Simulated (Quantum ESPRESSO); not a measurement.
# Monolayer SrPb2N2: surface electronic structure, part 10 of 10

Wanted: the bands by layer, the work function or ionisation potential, and valence spectra of monolayer SrPb2N2.

Quantum ESPRESSO 7.5; DFT, PBEsol, plane waves, ultrasoft GBRV pseudopotentials, scalar-relativistic (the session's first sound run).

So far. Step 10 (With spin–orbit coupling): The path shows an indirect gap of 1.55 eV (valence top between K and Γ, conduction bottom at Γ). The least direct gap is 1.58 eV. Step 12 (Constant-energy maps): In the map at -0.30 eV the intensity peaks 0.00 Å⁻¹ from the map's centre (the map runs past the first zone), and 54 % of the points pass 30 % of that peak; the grid step of 0.13 Å⁻¹ is coarse against sharp contours.

## Step 13: Another try: self-consistent run

In this try the input is made faulty on purpose, to show what that does.

This step: DFT, PBEsol, plane waves, ultrasoft GBRV pseudopotentials, scalar-relativistic; changed: mixing_beta = 1.5 (Quantum ESPRESSO 7.5).

File scf.in:

```
&control
  calculation = 'scf'
  prefix = 'pes'
  outdir = './tmp'
  pseudo_dir = './pp'
  tprnfor = .true.
/
&system
  ibrav = 0
  nat = 5
  ntyp = 3
  ecutwfc = 40.0
  ecutrho = 200.0
  occupations = 'smearing'
  nbnd = 32
  smearing = 'fd'
  degauss = 0.00147
/
&electrons
  conv_thr = 3e-08
  mixing_beta = 1.5
  electron_maxstep = 100
  mixing_mode = 'plain'
  mixing_ndim = 1
/
ATOMIC_SPECIES
Pb 207.2000 pb_pbesol_v1.uspp.F.UPF
N 14.0070 n_pbesol_v1.2.uspp.F.UPF
Sr 87.6200 sr_pbesol_v1.uspp.F.UPF
CELL_PARAMETERS angstrom
 3.504228780 0.000000000 0.000000000
 -1.752114390 3.034751150 0.000000000
 0.000000000 0.000000000 20.807360460
ATOMIC_POSITIONS crystal
Pb 0.333333330 0.666666670 0.638475230
N 0.666666670 0.333333330 0.577171420
Sr 0.000000000 0.000000000 0.500000000
N 0.333333330 0.666666670 0.422828580
Pb 0.666666670 0.333333330 0.361524770
K_POINTS automatic
12 12 1 0 0 0
```

Run with:

```
OMP_NUM_THREADS=1 mpirun -n 4 pw.x -nk 4 -in scf.in > scf.out
```

The program printed:

```text
[banner, memory and clock lines left out]
Program PWSCF v.7.5 starts

          URL

     Message from routine setup:
     using ibrav=0 with symmetry is DISCOURAGED, use correct ibrav instead

     G-vector sticks info

     bravais-lattice index     =            0
     lattice parameter (alat)  =       6.6220  a.u.
     unit-cell volume          =    1493.2383 (a.u.)^3
     number of atoms/cell      =            5
     number of atomic types    =            3
     number of electrons       =        48.00
     number of Kohn-Sham states=           32
     kinetic-energy cutoff     =      40.0000  Ry
     charge density cutoff     =     200.0000  Ry
     scf convergence threshold =      3.0E-08
     mixing beta               =       1.5000
     number of iterations used =            1  plain     mixing
     Exchange-correlation= SLA  PW   PSX  PSC
                           (   1   4  10   8   0   0   0)

     celldm(1)=   6.622033  celldm(2)=   0.000000  celldm(3)=   0.000000
     celldm(4)=   0.000000  celldm(5)=   0.000000  celldm(6)=   0.000000

     crystal axes: (cart. coord. in units of alat)
               a(1) = (   1.000000   0.000000   0.000000 )
               a(2) = (  -0.500000   0.866025   0.000000 )
               a(3) = (   0.000000   0.000000   5.937786 )

     reciprocal axes: (cart. coord. in units 2 pi/alat)
               b(1) = (  1.000000  0.577350 -0.000000 )
               b(2) = (  0.000000  1.154701  0.000000 )
               b(3) = (  0.000000 -0.000000  0.168413 )

     PseudoPot. # 1 for Pb read from file:
     ./pp/pb_pbesol_v1.uspp.F.UPF
     Pseudo is Ultrasoft + core correction, Zval = 14.0
     Generated by new atomic code, or converted to UPF format
     Using radial grid of  899 points,  6 beta functions with:
                l(1) =   0
                l(2) =   0
                l(3) =   1
[...]
Q(r) pseudized with  6 coefficients,  rinner =    1.000   1.000   1.000
                                                       1.000   1.000

     PseudoPot. # 2 for N  read from file:
     ./pp/n_pbesol_v1.2.uspp.F.UPF
     Pseudo is Ultrasoft + core correction, Zval =  5.0
     Generated by new atomic code, or converted to UPF format
     Using radial grid of  729 points,  4 beta functions with:
[...]
Q(r) pseudized with  8 coefficients,  rinner =    0.900   0.900   0.900

     PseudoPot. # 3 for Sr read from file:
     ./pp/sr_pbesol_v1.uspp.F.UPF
     Pseudo is Ultrasoft + core correction, Zval = 10.0
     Generated by new atomic code, or converted to UPF format
     Using radial grid of  883 points,  6 beta functions with:
[...]
l(5) =   2
                l(6) =   2
     Q(r) pseudized with  6 coefficients,  rinner =    1.400   1.400   1.400
                                                       1.400   1.400

     atomic species   valence    mass     pseudopotential
     Pb               14.00   207.20000     Pb( 1.00)
     N                 5.00    14.00700     N ( 1.00)
     Sr               10.00    87.62000     Sr( 1.00)

     12 Sym. Ops., with inversion, found

   Cartesian axes

     site n.     atom                  positions (alat units)
         1        Pb     tau(   1) = (  -0.0000000   0.5773503   3.7911293  )
         2        N      tau(   2) = (   0.5000000   0.2886751   3.4271204  )
         3        Sr     tau(   3) = (   0.0000000   0.0000000   2.9688930  )
         4        N      tau(   4) = (  -0.0000000   0.5773503   2.5106656  )
         5        Pb     tau(   5) = (   0.5000000   0.2886751   2.1466567  )

     number of k points=    19  Fermi-Dirac smearing, width (Ry)=  0.0015
                       cart. coord. in units 2pi/alat
        k(    1) = (   0.0000000   0.0000000   0.0000000), wk =   0.0138889
        k(    2) = (   0.0000000   0.0962250   0.0000000), wk =   0.0833333
        k(    3) = (   0.0000000   0.1924501   0.0000000), wk =   0.0833333
[...]
k(   18) = (   0.2500000   0.5292377   0.0000000), wk =   0.1666667
        k(   19) = (   0.3333333   0.5773503   0.0000000), wk =   0.0277778

     Dense  grid:    71295 G-vectors     FFT dimensions: (  30,  30, 180)

     Smooth grid:    51057 G-vectors     FFT dimensions: (  27,  27, 160)

     Check: negative core charge=   -0.000006

     Initial potential from superposition of free atoms

     starting charge      47.9650, renormalised to      48.0000

     negative rho (up, down):  9.423E-02 0.000E+00
     Starting wfcs are   39 randomized atomic wfcs

     per-process dynamical memory:    70.7 Mb

     Self-consistent Calculation

     iteration #  1     ecut=    40.00 Ry     beta= 1.50
     Davidson diagonalization with overlap
     ethr =  1.00E-02,  avg # of iterations =  2.2

     negative rho (up, down):  1.209E-01 0.000E+00

     total energy              =    -436.55720450 Ry
     estimated scf accuracy    <       3.05526464 Ry

     iteration #  2     ecut=    40.00 Ry     beta= 1.50
     Davidson diagonalization with overlap
     ethr =  6.37E-03,  avg # of iterations = 10.7

     negative rho (up, down):  8.788E-02 0.000E+00

     total energy              =    -400.22411833 Ry
     estimated scf accuracy    <     666.22466317 Ry

     iteration #  3     ecut=    40.00 Ry     beta= 1.50
     Davidson diagonalization with overlap
     ethr =  6.37E-03,  avg # of iterations =  9.4

[...]
total energy              =    -428.42848635 Ry
     estimated scf accuracy    <      28.82616934 Ry

[...]
c_bands:  5 eigenvalues not converged
     c_bands:  5 eigenvalues not converged
[...]
c_bands:  4 eigenvalues not converged
[...]
c_bands:  1 eigenvalues not converged
     c_bands:  1 eigenvalues not converged
     ethr =  6.37E-03,  avg # of iterations = 59.7

     negative rho (up, down):  1.381E+01 0.000E+00

     total energy              =    -691.81899434 Ry
     estimated scf accuracy    <    4039.74219990 Ry

     iteration # 14     ecut=    40.00 Ry     beta= 1.50
     Davidson diagonalization with overlap
     ethr =  6.37E-03,  avg # of iterations = 36.4

     negative rho (up, down):  1.864E+01 0.000E+00

     total energy              =    2446.15613755 Ry
     estimated scf accuracy    <    8652.92011922 Ry

     iteration # 15     ecut=    40.00 Ry     beta= 1.50
     Davidson diagonalization with overlap
```

Elapsed: 3.3 min, on 4 MPI ranks of Arm Neoverse V1, shared host.

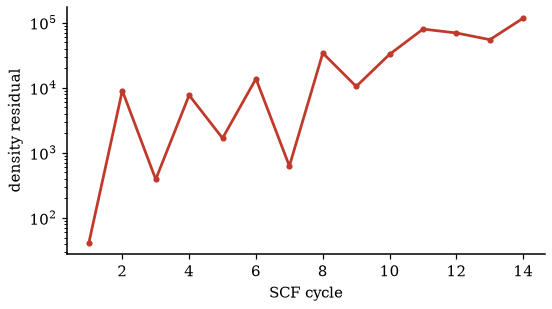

Residual by cycle in this run.

The run was cut off at its time limit.

After 14 cycles the residual stands at 1.2e5.

The fault put into the input: mixing far too strong (mixing_beta = 1.5).

## Step 14: Outcome

```
ionisation potential          : 4.77 eV
electron affinity (Kohn–Sham) : 3.15 eV
```

**Reading.** The valence top of monolayer SrPb2N2 lies 4.77 eV below the vacuum and the lowest empty level 3.15 eV without spin–orbit coupling (4.88 and 3.33 eV with it). The gap on the path is indirect, from a point between K and Γ to Γ; with spin–orbit coupling it is nearly direct (the least direct gap, at Γ, is within 0.03 eV), 1.55 eV. The scalar-relativistic gap is 1.30 eV wider than in the crystal as given, the usual direction, since the bands that disperse along the stacking narrow in few sheets; relaxation of the sheet may add to it. At 21.2 eV the valence spectrum has its highest listed peaks within 10.1 eV at 0.7 eV (N 2p), 1.6 eV (N 2p), 2.7 eV (N 2p) and 6.9 eV (N 2p). At 1486.7 eV the valence spectrum has its highest listed peaks within 13 eV at 0.7 eV (mixed, Pb 6p leading), 1.6 eV (mixed, Pb 6p leading), 2.7 eV (Pb 6p), 6.9 eV (Pb 6s) and 12.0 eV (Pb 5d), and the deeper Pb 5d line at 15.7 eV is higher still (without the spin–orbit splitting that a measurement shows). The shell named is the one with most of the intensity, cross sections included, not always the one with most states there. The structure comes from a computed Materials Project entry, not from a measurement. Semilocal functionals put filled localised shells such as Pb 5d too near the top of the filled states. The affinity uses the Kohn–Sham gap, which is too small, so the true affinity is lower and the true ionisation potential usually higher.

[Logs are printed without paths, hosts, clocks, repeated set-up lines and the standing remarks that a program may print on its own settings, such as how far it seeks lower states.]

[Hosts, paths, dates, database ids (printed as entryN), source tags and the programs' standing remarks are cut or masked in the printed files.]

[Maps of the electrostatic potential energy from the unnamed code leave out the sawtooth potential of an applied field or a dipole correction, so their vacuum need not be flat; work functions include it.]
